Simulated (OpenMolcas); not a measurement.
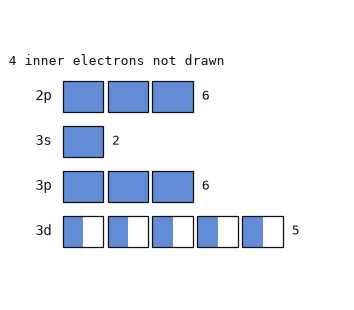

The outer shells of the leading configuration of the lowest level: a box for each of the 2l + 1 orbitals, shaded by the share of the shell that is filled, with the electron count at the right.

# Multiconfigurational calculation: Fe³⁺ (part 1 of 2)

System: Fe³⁺, among 6 point charges of −1.1 e at 1.82 Å, tetragonal octahedron (D4h), axial distortion 0.93, whose field is part of the energies.
Method: state-averaged CASSCF, active space 5 electrons in the shell 3d, basis ANO-RCC-VDZP, DKH2 scalar Hamiltonian, spin-orbit coupling by RASSI with atomic mean-field integrals (OpenMolcas).

## Summary

| quantity | value |
| --- | --- |
| outcome | converged |
| energy of the lowest spin-free term | −1275.38216 hartree |
| energy of the lowest spin-orbit level | −1275.38229 hartree |
| largest spread among components of a term | 0.0 cm⁻¹ |
| hardware | 1 thread of Arm Neoverse V1, 24 GiB of memory available, shared host |
| wall time | 27 s |

## Notes

Without dynamic correlation the splittings between terms come out too large, often by 20 to 50 %. To bear in mind: point charges lack covalency, field too small at true ligand charges; small active space favours high spin, ground spin may be wrong.

## Input
```
&GATEWAY
Coord
1

Fe 0.0 0.0 0.0
Basis=ANO-RCC-VDZP
Group=XYZ
NoMove
AngMom=0.0 0.0 0.0
AMFI
XField
3 Angstrom 0
1.820000 0.000000 0.000000 -1.100000
0.000000 1.820000 0.000000 -1.100000
0.000000 0.000000 1.692600 -1.100000
&SEWARD
&RASSCF
FileOrb=start.orb
Symmetry=1
Spin=6
nActEl=5 0 0
Inactive=3 6
Ras2=5 0
CIRoot=1 1 1
SDav=1
CIMx=300
Iter=120 100
PrWF=0.3
OrbListing=Nothing
MaxOrb=0
>>> COPY $Project.JobIph JOB001
&RASSCF
FileOrb=start.orb
Symmetry=1
Spin=4
nActEl=5 0 0
Inactive=3 6
Ras2=5 0
CIRoot=24 24 1
SDav=24
CIMx=300
Iter=120 100
PrWF=0.3
OrbListing=Nothing
MaxOrb=0
>>> COPY $Project.JobIph JOB002
&RASSCF
FileOrb=start.orb
Symmetry=1
Spin=2
nActEl=5 0 0
Inactive=3 6
Ras2=5 0
CIRoot=75 75 1
SDav=75
CIMx=300
Iter=120 100
PrWF=0.3
OrbListing=Nothing
MaxOrb=0
>>> COPY $Project.JobIph JOB003
&RASSI
NrOfJobIphs=3 1 24 75
1
1 2 3 4 5 6 7 8 9 10 11 12 13 14 15 16 17 18 19 20 21 22 23 24
1 2 3 4 5 6 7 8 9 10 11 12 13 14 15 16 17 18 19 20 21 22 23 24 25 26 27
28 29 30 31 32 33 34 35 36 37 38 39 40 41 42 43 44 45 46 47 48 49 50 51
52 53 54 55 56 57 58 59 60 61 62 63 64 65 66 67 68 69 70 71 72 73 74 75
IphNames
JOB001
JOB002
JOB003
EJob
SpinOrbit
DIPRint=1.0
SOCoupling=1000.0
Subsets=2
Property=9
'ANGMOM' 1 'ANGMOM' 2 'ANGMOM' 3 'MLTPL  1' 1 'MLTPL  1' 2 'MLTPL  1' 3
'AMFI' 1 'AMFI' 2 'AMFI' 3
SOProperty=3
'ANGMOM' 1 'ANGMOM' 2 'ANGMOM' 3
```

The file start.orb holds starting orbitals from an earlier step. A driver script formed the levels outside the program, from RASSI's spin-orbit matrix and the active-space energies, averaged over the components of each term or state.

Run as:
```bash
OMP_NUM_THREADS=1 MOLCAS_MEM=1689 MOLCAS_PROJECT=a pymolcas a.inp > a.log  # once for each step of the input, in one work folder
```

## The program's output (extracts)
```
--- SEWARD ---
Basis set label: FE.ANO-RCC...5S4P2D1F.

      Electronic valence basis set:
      ------------------
      Associated Effective Charge  26.000000 au
      Associated Actual Charge     26.000000 au
      Nuclear Model: Point charge

      Shell  nPrim  nBasis  Cartesian Spherical Contaminant
         s      21       5        X
         p      15       4        X
         d      10       2                 X
         f       6       1                 X
                  Relativistic Douglas-Kroll-Hess integrals:
                    - DKH order of Hamiltonian: 2
                    - DKH order of Properties : 0
                  Atomic mean-field integrals
--- RASSCF ---
Wave function specifications:
      -----------------------------

      Number of closed shell electrons          18
      Number of electrons in active shells       5
      Max number of holes in RAS1 space          0
      Max nr of electrons in RAS3 space          0
      Number of inactive orbitals                9
      Number of active orbitals                  5
      Number of secondary orbitals              20
      Spin quantum number                      2.5
      State symmetry                             1
Orbital specifications:
      -----------------------

      Symmetry species                           1   2
                                                ag  au
      Frozen orbitals                            0   0
      Inactive orbitals                          3   6
      Active orbitals                            5   0
      RAS1 orbitals                              0   0
      RAS2 orbitals                              5   0
      RAS3 orbitals                              0   0
      Secondary orbitals                         7  13
      Deleted orbitals                           0   0
      Number of basis functions                 15  19
      Number of CSFs                             1
      Number of root(s) required                 1
      Iter CI   SX   CI       RASSCF       Energy    max ROT     max BLB   max BLB  Level Ln srch  Step   QN
          iter iter root      energy       change     param      element    value   shift minimum  type update
 Nr of preliminary CI iterations:   1
      Total energies have been shifted. Add                -1000.00 au
        1   1    7    1  -275.10521215    0.00E+00  -1.95E-01*   6  12 2 -3.88E-01*  0.00   0.00    SX    NO
        2   1    6    1  -275.34442523   -2.39E-01*  6.09E-02    5  11 2  2.82E-01*  0.28   0.00    SX    NO
        3   1    6    1  -275.37528972   -3.09E-02*  3.36E-02    6  12 2 -8.39E-02*  0.12   0.00    SX    NO
        4   1    6    1  -275.38009846   -4.81E-03*  1.75E-02    5  11 2  5.21E-02*  0.20   0.00    SX    NO
        5   1    6    1  -275.38161691   -1.52E-03* -5.88E-03    6  12 2 -2.62E-02*  0.15   0.66    QN   YES
        6   1    5    1  -275.38216089   -5.44E-04* -8.39E-05    6  12 2 -3.59E-04*  0.17   1.01    QN   YES
        7   1    4    1  -275.38216098   -9.53E-08* -1.71E-05    4   7 2 -9.29E-06   0.17   1.01    QN   YES
        8   1    4    1  -275.38216098   -1.53E-10  -6.55E-06    6  10 1 -4.24E-06   0.17   0.71    QN   YES
      Convergence after  8 iterations
        9   1    4    1  -275.38216098   -4.57E-11  -6.55E-06    5  11 2  3.95E-07   0.17   0.71    QN   YES
      Natural orbitals and occupation numbers for root  1
      sym 1:   1.000000   1.000000   1.000000   1.000000   1.000000
::    RASSCF root number  1 Total energy:  -1275.38216098
--- RASSCF ---
Wave function specifications:
      -----------------------------

      Number of closed shell electrons          18
      Number of electrons in active shells       5
      Max number of holes in RAS1 space          0
      Max nr of electrons in RAS3 space          0
      Number of inactive orbitals                9
      Number of active orbitals                  5
      Number of secondary orbitals              20
      Spin quantum number                      1.5
      State symmetry                             1
Orbital specifications:
      -----------------------

      Symmetry species                           1   2
                                                ag  au
      Frozen orbitals                            0   0
      Inactive orbitals                          3   6
      Active orbitals                            5   0
      RAS1 orbitals                              0   0
      RAS2 orbitals                              5   0
      RAS3 orbitals                              0   0
      Secondary orbitals                         7  13
      Deleted orbitals                           0   0
      Number of basis functions                 15  19
      Number of CSFs                            24
      Number of root(s) required                24
      Iter CI   SX   CI       RASSCF       Energy    max ROT     max BLB   max BLB  Level Ln srch  Step   QN
          iter iter root      energy       change     param      element    value   shift minimum  type update
 Nr of preliminary CI iterations:   1
      Total energies have been shifted. Add                -1000.00 au
        1   1    5    0  -275.16560538    0.00E+00   1.64E-02    6  13 1 -2.38E-02*  0.16   0.00    SX    NO
        2   1    6    0  -275.16687719   -1.27E-03* -5.45E-03    6  12 2 -2.32E-02*  0.13   0.00    SX    NO
        3   1    6    0  -275.16706857   -1.91E-04*  3.66E-03    6  12 2  8.83E-03*  0.15   0.00    SX    NO
        4   1    6    0  -275.16712263   -5.41E-05* -1.90E-03    6  12 2 -5.53E-03*  0.14   0.00    SX    NO
        5   1    5    0  -275.16713860   -1.60E-05*  6.87E-04    6  12 2  2.94E-03*  0.14   0.64    QN   YES
        6   1    3    0  -275.16714565   -7.05E-06* -5.98E-06    7  14 1 -1.10E-05   0.14   1.00    QN   YES
        7   1    2    0  -275.16714565   -3.25E-10  -6.11E-07    6  12 2 -2.66E-06   0.14   1.11    QN   YES
      Convergence after  7 iterations
        8   1    2    0  -275.16714565   -7.96E-12  -6.11E-07    6  12 2 -2.06E-07   0.14   1.11    QN   YES
      Natural orbitals and occupation numbers for root  1
      sym 1:   0.964679   1.006104   0.304908   1.693387   1.030923
      Natural orbitals and occupation numbers for root  2
      sym 1:   0.964679   1.693387   0.304908   1.030923   1.006104
      Natural orbitals and occupation numbers for root  3
      sym 1:   1.654907   0.345093   1.000000   1.000000   1.000000
::    RASSCF root number  1 Total energy:  -1275.21897083
::    RASSCF root number  2 Total energy:  -1275.21897083
::    RASSCF root number  3 Total energy:  -1275.21771822
::    RASSCF root number  4 Total energy:  -1275.21481075
::    RASSCF root number  5 Total energy:  -1275.21348406
::    RASSCF root number  6 Total energy:  -1275.21348406
::    RASSCF root number  7 Total energy:  -1275.21262311
::    RASSCF root number  8 Total energy:  -1275.21261166
::    RASSCF root number  9 Total energy:  -1275.21179037
::    RASSCF root number 10 Total energy:  -1275.18155275
::    RASSCF root number 11 Total energy:  -1275.18146228
::    RASSCF root number 12 Total energy:  -1275.18146228
::    RASSCF root number 13 Total energy:  -1275.17512055
::    RASSCF root number 14 Total energy:  -1275.17099403
::    RASSCF root number 15 Total energy:  -1275.17099403
::    RASSCF root number 16 Total energy:  -1275.17097856
::    RASSCF root number 17 Total energy:  -1275.17088870
::    RASSCF root number 18 Total energy:  -1275.09939485
::    RASSCF root number 19 Total energy:  -1275.09921040
::    RASSCF root number 20 Total energy:  -1275.09921040
::    RASSCF root number 21 Total energy:  -1275.09574363
::    RASSCF root number 22 Total energy:  -1275.09574363
::    RASSCF root number 23 Total energy:  -1275.09334794
::    RASSCF root number 24 Total energy:  -1275.09092769
--- RASSCF ---
Wave function specifications:
      -----------------------------

      Number of closed shell electrons          18
      Number of electrons in active shells       5
      Max number of holes in RAS1 space          0
      Max nr of electrons in RAS3 space          0
      Number of inactive orbitals                9
      Number of active orbitals                  5
      Number of secondary orbitals              20
      Spin quantum number                      0.5
      State symmetry                             1
Orbital specifications:
      -----------------------

      Symmetry species                           1   2
                                                ag  au
      Frozen orbitals                            0   0
      Inactive orbitals                          3   6
      Active orbitals                            5   0
      RAS1 orbitals                              0   0
      RAS2 orbitals                              5   0
      RAS3 orbitals                              0   0
      Secondary orbitals                         7  13
      Deleted orbitals                           0   0
      Number of basis functions                 15  19
      Number of CSFs                            75
      Number of root(s) required                75
      Iter CI   SX   CI       RASSCF       Energy    max ROT     max BLB   max BLB  Level Ln srch  Step   QN
          iter iter root      energy       change     param      element    value   shift minimum  type update
 Nr of preliminary CI iterations:   1
      Total energies have been shifted. Add                -1000.00 au
        1   1    5    0  -275.03906470    0.00E+00   7.97E-03    6  13 1 -1.25E-02*  0.14   0.00    SX    NO
        2   1    6    0  -275.03951981   -4.55E-04* -2.65E-03    6  12 2 -1.43E-02*  0.12   0.00    SX    NO
        3   1    5    0  -275.03959296   -7.32E-05* -1.80E-03    6  12 2  5.72E-03*  0.13   0.00    SX    NO
        4   1    5    0  -275.03961477   -2.18E-05* -9.70E-04    6  12 2 -3.64E-03*  0.12   0.00    SX    NO
        5   1    5    0  -275.03962162   -6.85E-06* -3.56E-04    6  12 2  1.99E-03*  0.13   0.64    QN   YES
        6   1    3    0  -275.03962488   -3.26E-06* -2.12E-06    6  13 1 -4.14E-06   0.13   1.00    QN   YES
        7   1    2    0  -275.03962488   -8.39E-11   2.29E-07    6  12 2 -1.48E-06   0.13   1.15    QN   YES
      Convergence after  7 iterations
        8   1    2    0  -275.03962488   -2.73E-12   2.29E-07    6  12 2 -8.15E-08   0.13   1.15    QN   YES
      Natural orbitals and occupation numbers for root  1
      sym 1:   1.446786   1.490861   0.407844   1.102820   0.551688
      Natural orbitals and occupation numbers for root  2
      sym 1:   1.446786   0.407844   0.551688   1.490861   1.102820
      Natural orbitals and occupation numbers for root  3
      sym 1:   1.088953   1.438631   0.432782   1.438631   0.601003
::    RASSCF root number  1 Total energy:  -1275.14860433
::    RASSCF root number  2 Total energy:  -1275.14860433
::    RASSCF root number  3 Total energy:  -1275.14738321
::    RASSCF root number  4 Total energy:  -1275.14544162
::    RASSCF root number  5 Total energy:  -1275.14425403
::    RASSCF root number  6 Total energy:  -1275.14425403
::    RASSCF root number  7 Total energy:  -1275.14362264
::    RASSCF root number  8 Total energy:  -1275.14345739
::    RASSCF root number  9 Total energy:  -1275.14345739
::    RASSCF root number 10 Total energy:  -1275.14288349
::    RASSCF root number 11 Total energy:  -1275.14230911
::    RASSCF root number 12 Total energy:  -1275.14202904
::    RASSCF root number 13 Total energy:  -1275.14019772
::    RASSCF root number 14 Total energy:  -1275.11982169
::    RASSCF root number 15 Total energy:  -1275.11982169
::    RASSCF root number 16 Total energy:  -1275.11703587
::    RASSCF root number 17 Total energy:  -1275.11239283
::    RASSCF root number 18 Total energy:  -1275.11162696
::    RASSCF root number 19 Total energy:  -1275.10542993
::    RASSCF root number 20 Total energy:  -1275.10384753
::    RASSCF root number 21 Total energy:  -1275.10384753
::    RASSCF root number 22 Total energy:  -1275.10059096
::    RASSCF root number 23 Total energy:  -1275.09989313
::    RASSCF root number 24 Total energy:  -1275.09673969
::    RASSCF root number 25 Total energy:  -1275.09673969
::    RASSCF root number 26 Total energy:  -1275.09046454
::    RASSCF root number 27 Total energy:  -1275.08916496
::    RASSCF root number 28 Total energy:  -1275.08728052
::    RASSCF root number 29 Total energy:  -1275.08728052
::    RASSCF root number 30 Total energy:  -1275.08489849
```

(Continued in part 2.)
